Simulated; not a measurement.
## Band-structure calculation, with input and output: SnCl2

System: SnCl2 (Pnma, 12 atoms in the cell).
Method: DFT PBEsol, scalar-relativistic, plane waves, PAW, no spin polarisation.

The structure derives from an entry of the Crystallography Open Database.

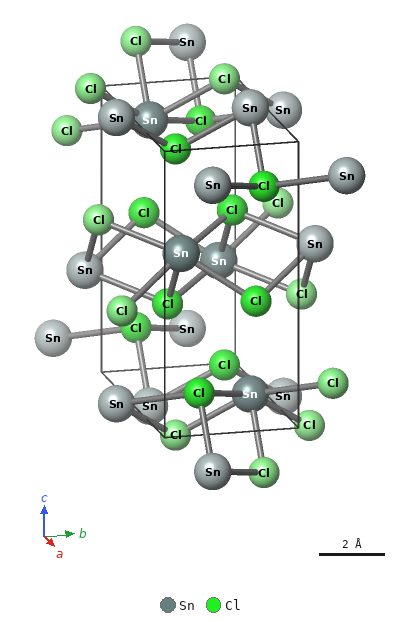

**Figure 1.** The input geometry (ball-and-stick view of the cell of the calculation, seen slightly off an axis; neighbours outside the cell are drawn fainter). An atom can appear more than once, as a periodic image.

Results in brief

- outcome: converged
- space group (tolerance 0.01 Å): Pnma (62)
- electrons treated: 112
- free energy: −32297.4786 eV
- Fermi energy: 6.257 eV
- gap on the k-point mesh: 2.96 eV
- gap on the band path: 2.96 eV
- pressure: 0.00 GPa
- largest force (length of the vector): 0.001 eV/Å
- hardware: 8 threads of AMD EPYC (Zen 3), 189 GiB of memory available, shared host
- wall time: 71 s (CPU time 8.9 min)
- peak memory: 2.5 GiB

Input file
```yaml
crystal:
  lattice:
    - [7.6846944347, 0.0, 0.0]
    - [0.0, 4.3118454084, 0.0]
    - [0.0, 0.0, 9.2652695193]
  atoms:
    - { symbol: Sn, position: [0.2318241644, 0.25, 0.9260663592] }
    - { symbol: Sn, position: [0.7681758356, 0.75, 0.0739336408] }
    - { symbol: Sn, position: [0.7318241644, 0.25, 0.5739336408] }
    - { symbol: Sn, position: [0.2681758356, 0.75, 0.4260663592] }
    - { symbol: Cl, position: [0.017165513, 0.25, 0.1513953436] }
    - { symbol: Cl, position: [0.982834487, 0.75, 0.8486046564] }
    - { symbol: Cl, position: [0.517165513, 0.25, 0.3486046564] }
    - { symbol: Cl, position: [0.482834487, 0.75, 0.6513953436] }
    - { symbol: Cl, position: [0.6426058558, 0.25, 0.9185901001] }
    - { symbol: Cl, position: [0.3573941442, 0.75, 0.0814098999] }
    - { symbol: Cl, position: [0.1426058558, 0.25, 0.5814098999] }
    - { symbol: Cl, position: [0.8573941442, 0.75, 0.4185901001] }
basis:
  ecutwfc: 420
kpoints:
  mp_grid: { grid: [4, 6, 4] }
  band_path:
    path:
      - [[0.0, 0.0, 0.0], [0.5, 0.0, 0.0], [0.5, 0.5, 0.0], [0.0, 0.5, 0.0], [0.0, 0.0, 0.0], [0.0, 0.0, 0.5], [0.5, 0.0, 0.5], [0.5, 0.5, 0.5], [0.0, 0.5, 0.5], [0.0, 0.0, 0.5]]
      - [[0.5, 0.0, 0.0], [0.5, 0.0, 0.5]]
      - [[0.0, 0.5, 0.0], [0.0, 0.5, 0.5]]
      - [[0.5, 0.5, 0.0], [0.5, 0.5, 0.5]]
    npoints: 10
hamiltonian:
  xc: pbesol
scf:
  occupations: { method: gaussian, width: 0.02 }
  n_extra_bands: 30
output:
  forces: true
  stress: true
  eigenvalues: true
  populations: true
  dos: { projected: true, de: 0.02, nscf_kmesh: { grid: [6, 9, 6] } }
  bader: false
  write_density: true
  write_potential: true
  elf: true
  volumetric_format: npy
```

Launch command:
```bash
dft run input.yaml --threads 8 --pin off --max-ram 22528MiB --backend cpu --events-out ev --progress --plain --runs-dir out
```

What the program printed
```
scf.n_extra_bands = 30 over 56 filled bands (N_el = 112.0): the run solves 86 bands
Engine: dft, x86_64-unknown-linux-gnu
Pseudopotentials: kind: paw
Pseudopotential: Sn, paw, valence charge 14, recommended cutoff 420 eV (normal), Sn.paw
Pseudopotential: Cl, paw, valence charge 7, recommended cutoff 420 eV (normal), Cl.paw
Functional definition: PBEsol
  exchange = pbesol_x
  correlation = pbesol_c
Crystal: 12 atoms, lattice volume = 307.007 Å³
Basis set: ecut = 420 eV, 6001 PW (Γ), exchange–correlation on 108×60×128 points (8 copies of the dense FFT grid, shifted against one another)
Bands: 86, of which v1, the nominal top of the filled ones, is band 56 counted from 1 (55 counted from 0)
Symmetry: 8 space group operations
Space group: Pnma (ITA 62), of the structure as read, at distance tolerance 6.7e-5 Å
k-points: 36 of 96
Non-local potential: Sn, projectors of the file, l = 0: 2, l = 1: 2, l = 2: 2, l = 3: 2
Non-local potential: Cl, projectors of the file, l = 0: 2, l = 1: 2, l = 2: 2
PAW form: soft (Blöchl's): semilocal exchange-correlation on the pseudo side does not see the compensation charge
PAW frozen core: Sn, regenerated for the run's functional, and the local potential with it (the file was generated under x = pbe(κ = 0.804, μ = 0.2195149727645171), c = pbe(β = 0.06672455060314922))
PAW frozen core: Cl, regenerated for the run's functional, and the local potential with it (the file was generated under x = pbe(κ = 0.804, μ = 0.2195149727645171), c = pbe(β = 0.06672455060314922))
PAW one-centre angular grid: Sn, 590 points (default); XC on 64 Gauss nodes
PAW one-centre angular grid: Cl, 110 points (default); XC on 64 Gauss nodes
Initial density: superposition of atomic densities (neutral atoms: chi_scale 0, normalization atom), corrected by the library's trained network
Initial wavefunctions: pseudopotential atomic-orbital guess
Functional: x = pbesol(κ = 0.804, μ = 0.12345679012345678), c = pbesol(β = 0.046)
SCF iter   1: F=—  HF=-32297.517996 eV  |F-HF|=—  |Δ(HF+E_count)|=         —  Δρ=5.12e-3  dr2=1.29e-1  ethr=1.77e-3  ⟨swp⟩=6.8  Hψ=14316  notcnv=0  defer=520
preconditioner: auto → Resta (q_TF=auto, 2.306 Å⁻¹)  ε∞=2.5  [insulator: Δε(μ)=2.902 eV  Ē_g=18.035 eV  σ=0.020 eV  W_gap=1.00  n_scr=72 (ndim 8)  ℏωp=22.4 eV  f_vac=0.008  D(μ)=0.00/eV (n_scr^D=0)  ε∞_Penn≈2.5]
SCF iter   2: F=—  HF=-32297.485647 eV  |F-HF|=—  |Δ(HF+E_count)|=   3.23e-2  Δρ=2.37e-3  dr2=2.73e-2  ethr=1.15e-4  ⟨swp⟩=2.0  Hψ=3784  notcnv=0  defer=860
SCF iter   3: F=—  HF=-32297.478661 eV  |F-HF|=—  |Δ(HF+E_count)|=   6.99e-3  Δρ=4.90e-4  dr2=8.83e-4  ethr=2.44e-5  ⟨swp⟩=2.9  Hψ=4429  notcnv=0  defer=860
SCF iter   4: F=—  HF=-32297.478500 eV  |F-HF|=—  |Δ(HF+E_count)|=   1.60e-4  Δρ=1.43e-4  dr2=5.19e-5  ethr=7.89e-7  ⟨swp⟩=2.0  Hψ=4252  notcnv=0  defer=860
SCF iter   5: F=—  HF=-32297.478648 eV  |F-HF|=—  |Δ(HF+E_count)|=   1.48e-4  Δρ=3.66e-5  dr2=2.76e-6  ethr=4.63e-8  ⟨swp⟩=2.0  Hψ=4247  notcnv=0  defer=860
SCF iter   6: F=-32297.478649 eV  HF=-32297.478649 eV  |F-HF|=8.03e-8  |Δ(HF+E_count)|=   6.75e-7  Δρ=5.09e-6  dr2=9.80e-8  ethr=8.93e-11  ⟨swp⟩=18.1  Hψ=27520  notcnv=0
SCF 1 converged in 6 iterations: F = -32297.478649 eV  dr2 = 9.80e-8
  greatest PAW one-centre occupation: 0.993 electrons in one spin orbital (limit 2), on the Sn atom at site 3 (counted from 0), in its partial waves of l = 2
NSCF: frozen V_eff on 124 k-points
NSCF: frozen V_eff on 80 k-points
SCF converged after 6 iterations
Free energy (F): -32297.478649 eV
Harris-Foulkes:  -32297.478649 eV  (|F-HF|=8.03e-8)
Internal energy: -32297.478649 eV  (E = F + TS)
E sigma→0 (E₀):  -32297.478649 eV
Fermi energy:    6.256810 eV
--- Per-component energies (eV) ---
  E_band       = -651.540523
  E_kinetic    = 2022.790946
  E_local      = -6113.430650  (includes V_loc(G=0)·N_el)
  E_nonlocal   = 106.303518
  E_hartree    = 3026.589642
  E_xc         = -2366.996126
  E_vxc        = -1359.083754  (∫ρ·V_xc dr)
  E_paw        = -21372.676133  (= ΣΔE_a)
  E_vpaw       = -1361.301332  (= ΣTr[D̂ρ^β])
  E_aug_tail   = 0.000752  (compensation charges beyond the density's cutoff)
  E_ewald      = -7601.827415
  E_core_change = 1.766816  (= ΣΔE_core)
  E_smearing   = -0.000000  (= −TS)
  E_closure    = -0.000000  (closes the sum)
  Σ components = -32297.478649   (vs F -32297.478649, Δ=0.00e0)
--- Forces (eV/Å), atoms counted from 1 ---
  atom   1  Sn     0.00057112     0.00000000    -0.00057856
  atom   2  Sn    -0.00057112    -0.00000000     0.00057856
  atom   3  Sn     0.00057112     0.00000000     0.00057856
  atom   4  Sn    -0.00057112    -0.00000000    -0.00057856
  atom   5  Cl    -0.00037250    -0.00000000     0.00055037
  atom   6  Cl     0.00037250     0.00000000    -0.00055037
  atom   7  Cl    -0.00037250    -0.00000000    -0.00055037
  atom   8  Cl     0.00037250    -0.00000000     0.00055037
  atom   9  Cl    -0.00034015    -0.00000000     0.00022763
  atom  10  Cl     0.00034015     0.00000000    -0.00022763
  atom  11  Cl    -0.00034015    -0.00000000    -0.00022763
  atom  12  Cl     0.00034015     0.00000000     0.00022763
  max |Σ_I F_I| component: 6.83e-18 eV/Å
--- Stress (GPa, compression-positive) ---
       -0.000512      -0.000000      -0.000000
       -0.000000      -0.003183      -0.000000
       -0.000000      -0.000000      -0.000036
  P = ⅓ Tr σ = -0.0012 GPa (-0.012 kbar)
--- Band table (eV; the first three rows and the last of 36) ---
  k-point 0: bands = ["-15.5679", "-15.5673", "-15.5633", "-15.5625", "-15.5622", "-15.5615", "-15.5615", "-15.5603", "-15.5596", "-15.5595", "-15.5566", "-15.5558", "-15.5408", "-15.5398", "-15.5392", "-15.5370", "-15.5332", "-15.5322", "-15.5291", "-15.5283", "-9.9826", "-9.6543", "-9.3060", "-9.2891", "-9.0726", "-9.0173", "-9.0106", "-8.8035", "-1.7383", "-1.4272", "-0.9059", "-0.1728", "1.0842", "1.2145", "1.5222", "1.6754", "1.7150", "2.1309", "2.2675", "2.2998", "2.4468", "2.4717", "2.5239", "2.6489", "2.6657", "2.9802", "3.0404", "3.0425", "3.0581", "3.0602", "3.0731", "3.4654", "3.6190", "4.3290", "4.5509", "4.6160", "8.0700", "8.1310", "8.2650", "8.3636", "8.8085", "8.8839", "8.9305", "8.9556", "9.3021", "9.5336", "9.9758", "10.1977", "11.4661", "12.5152", "13.0076", "13.0535", "13.7221", "13.8204", "13.9335", "14.0498", "14.1067", "14.4354", "14.5314", "14.8003", "14.9591", "15.0192", "15.1949", "15.2834", "15.3875", "15.5706"]
  k-point 1: bands = ["-15.5678", "-15.5673", "-15.5632", "-15.5626", "-15.5619", "-15.5615", "-15.5614", "-15.5602", "-15.5600", "-15.5597", "-15.5564", "-15.5559", "-15.5406", "-15.5395", "-15.5393", "-15.5374", "-15.5331", "-15.5324", "-15.5290", "-15.5285", "-9.9479", "-9.7272", "-9.2770", "-9.2357", "-9.1161", "-9.0898", "-8.9246", "-8.8172", "-1.7193", "-1.4973", "-0.7574", "-0.2208", "1.0360", "1.2336", "1.2684", "1.6091", "1.8041", "2.1394", "2.2142", "2.4124", "2.4676", "2.4766", "2.5935", "2.5958", "2.6252", "2.8854", "3.0522", "3.0526", "3.0843", "3.1025", "3.3362", "3.4878", "3.6644", "4.3704", "4.4195", "4.5641", "8.0560", "8.0573", "8.3017", "8.5112", "8.6602", "8.8077", "8.8575", "8.8865", "9.5128", "9.6852", "9.8595", "10.1253", "11.6196", "12.3919", "12.8842", "13.0293", "13.5936", "13.7628", "13.8000", "13.8132", "14.1029", "14.4704", "14.5147", "15.0671", "15.1005", "15.1593", "15.2199", "15.4822", "15.5085", "15.8594"]
  k-point 2: bands = ["-15.5675", "-15.5675", "-15.5629", "-15.5629", "-15.5615", "-15.5615", "-15.5609", "-15.5609", "-15.5599", "-15.5599", "-15.5561", "-15.5561", "-15.5401", "-15.5401", "-15.5383", "-15.5383", "-15.5327", "-15.5327", "-15.5287", "-15.5287", "-9.8525", "-9.8525", "-9.2098", "-9.2098", "-9.1472", "-9.1472", "-8.8579", "-8.8579", "-1.6320", "-1.6320", "-0.4411", "-0.4411", "1.0141", "1.0141", "1.4168", "1.4168", "1.9648", "1.9648", "2.4067", "2.4067", "2.4803", "2.4803", "2.5458", "2.5458", "2.7423", "2.7423", "3.0586", "3.0586", "3.1085", "3.1085", "3.5033", "3.5033", "4.0438", "4.0438", "4.4617", "4.4617", "8.0040", "8.0040", "8.4169", "8.4169", "8.7897", "8.7897", "8.7914", "8.7914", "9.7274", "9.7274", "9.8698", "9.8698", "12.0326", "12.0326", "12.9912", "12.9912", "13.4080", "13.4080", "13.5967", "13.5967", "14.4575", "14.4575", "14.9883", "14.9883", "15.1760", "15.1760", "15.2111", "15.2111", "16.0752", "16.0752"]
  k-point 35: bands = ["-15.5802", "-15.5802", "-15.5802", "-15.5802", "-15.5576", "-15.5576", "-15.5576", "-15.5576", "-15.5479", "-15.5479", "-15.5479", "-15.5479", "-15.5369", "-15.5369", "-15.5369", "-15.5369", "-15.5338", "-15.5338", "-15.5338", "-15.5338", "-9.2751", "-9.2751", "-9.2751", "-9.2751", "-9.0599", "-9.0599", "-9.0599", "-9.0599", "-1.5608", "-1.5608", "-1.5608", "-1.5608", "0.9381", "0.9381", "0.9381", "0.9381", "1.7269", "1.7269", "1.7269", "1.7269", "2.1015", "2.1015", "2.1015", "2.1015", "3.1913", "3.1913", "3.1913", "3.1913", "3.3814", "3.3814", "3.3814", "3.3814", "4.2478", "4.2478", "4.2478", "4.2478", "8.5524", "8.5524", "8.5524", "8.5524", "9.5524", "9.5524", "9.5524", "9.5524", "10.1101", "10.1101", "10.1101", "10.1101", "13.3058", "13.3058", "13.3058", "13.3058", "13.7220", "13.7220", "13.7220", "13.7220", "14.2009", "14.2009", "14.2009", "14.2009", "16.0118", "16.0118", "16.0118", "16.0118", "16.5612", "16.5612"]
--- Löwdin populations: 12 sites ---
  site symbol       q [e]
     0     Sn     13.3092
     1     Sn     13.3092
     2     Sn     13.3092
     3     Sn     13.3092
     4     Cl      7.3032
     5     Cl      7.3032
     6     Cl      7.3032
     7     Cl      7.3032
     8     Cl      7.2951
     9     Cl      7.2951
    10     Cl      7.2951
    11     Cl      7.2951
  spilling = 0.003304 (of n_electrons = 112.000000)
```

File populations.tsv
```
# site	symbol	l	j	q
# orbitals = lowdin
# n_electrons = 112.000000
# spilling = 0.003304
0	Sn	0_5S	-	1.948488
0	Sn	1_5P	-	1.361559
0	Sn	2_4D	-	9.999134
1	Sn	0_5S	-	1.948488
1	Sn	1_5P	-	1.361559
1	Sn	2_4D	-	9.999134
2	Sn	0_5S	-	1.948488
2	Sn	1_5P	-	1.361559
2	Sn	2_4D	-	9.999134
3	Sn	0_5S	-	1.948488
3	Sn	1_5P	-	1.361559
3	Sn	2_4D	-	9.999134
4	Cl	0_3S	-	1.900935
4	Cl	1_3P	-	5.402289
5	Cl	0_3S	-	1.900935
5	Cl	1_3P	-	5.402289
6	Cl	0_3S	-	1.900935
6	Cl	1_3P	-	5.402289
7	Cl	0_3S	-	1.900935
7	Cl	1_3P	-	5.402289
8	Cl	0_3S	-	1.899294
8	Cl	1_3P	-	5.395787
9	Cl	0_3S	-	1.899294
9	Cl	1_3P	-	5.395787
10	Cl	0_3S	-	1.899294
10	Cl	1_3P	-	5.395787
11	Cl	0_3S	-	1.899294
11	Cl	1_3P	-	5.395787
```

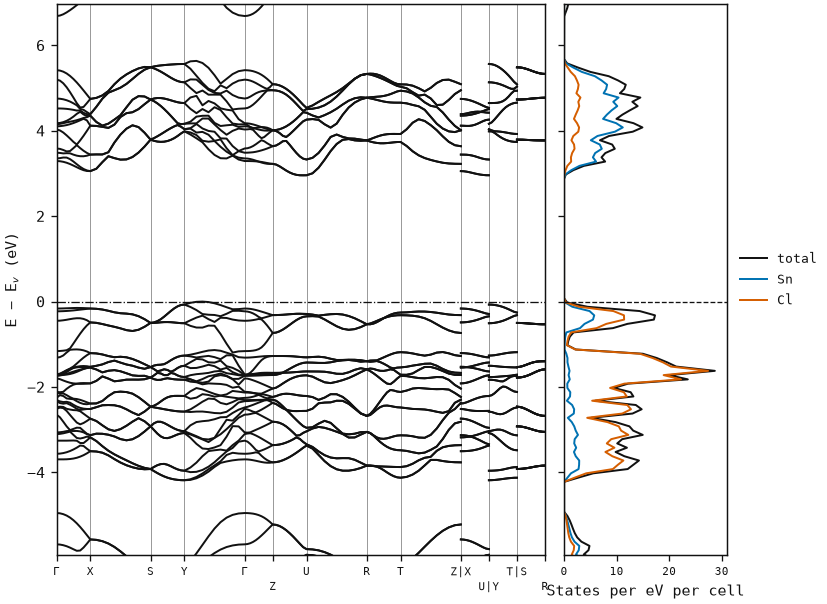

**Figure 2.** Band structure along Γ–X–S–Y–Γ–Z–U–R–T–Z|X–U|Y–T|S–R and density of states (projected on Löwdin-orthogonalised atomic shells), with energies from the valence-band top. There is a gap of 2.96 eV on this path, indirect, from between Y and Γ to U.

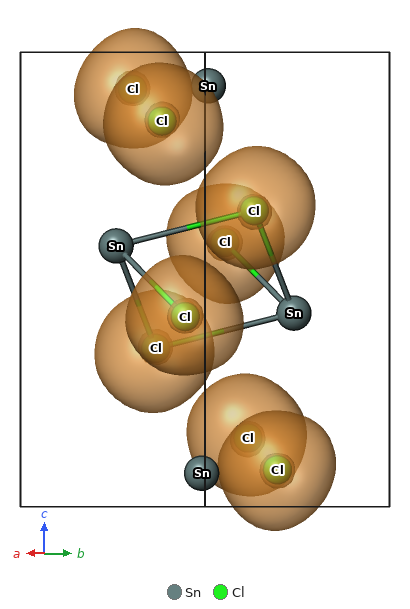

**Figure 3.** Isosurface of the electron localisation function at 0.65 (orange), seen along [110]. Only the valence region is drawn (cores and ρ < 0.01 e/Å³ removed). Sticks mark near contacts. The outline is the cell set on symmetry axes. Profiles from the grid: Sn–Cl (2.66 Å): the ELF peaks at about 0.85 in the valence shell of Cl, 0.8 Å from its nucleus, and drops to about 0.20 between the two atoms. Sn–Cl (2.77 Å): the ELF peaks at about 0.85 in the valence shell of Cl, 0.8 Å from its nucleus, and drops to about 0.20 between the two atoms. The fields are those of the smooth PAW valence density.

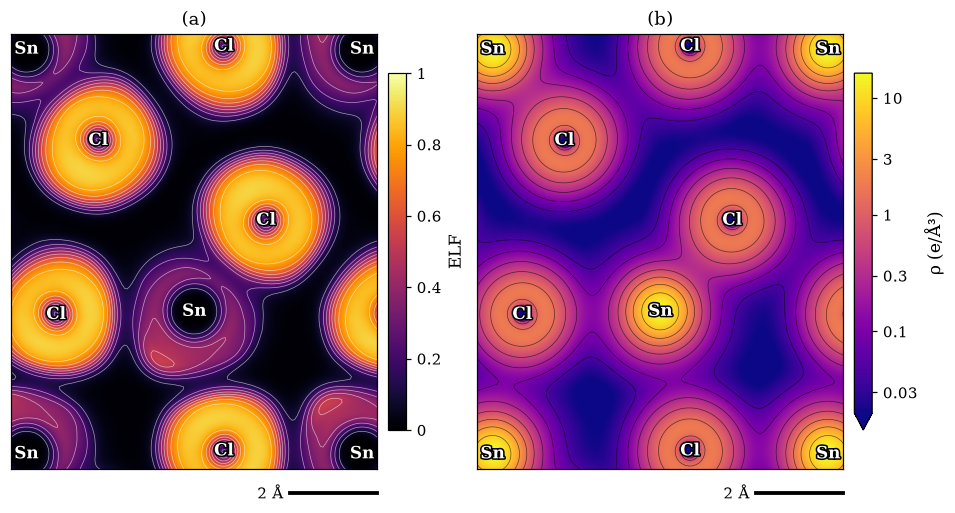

**Figure 4.** (a) electron localisation function; (b) valence charge density (pseudo) on the (010) plane of the conventional cell. Sn–Cl (2.66 Å): ρ at the midpoint is about 0.33 e/Å³; the ELF peaks at about 0.85 in the valence shell of Cl, 0.8 Å from its nucleus, and drops to about 0.20 between the two atoms. Away from the nuclei the density in this plane falls to 0.02 e/Å³ at its lowest.
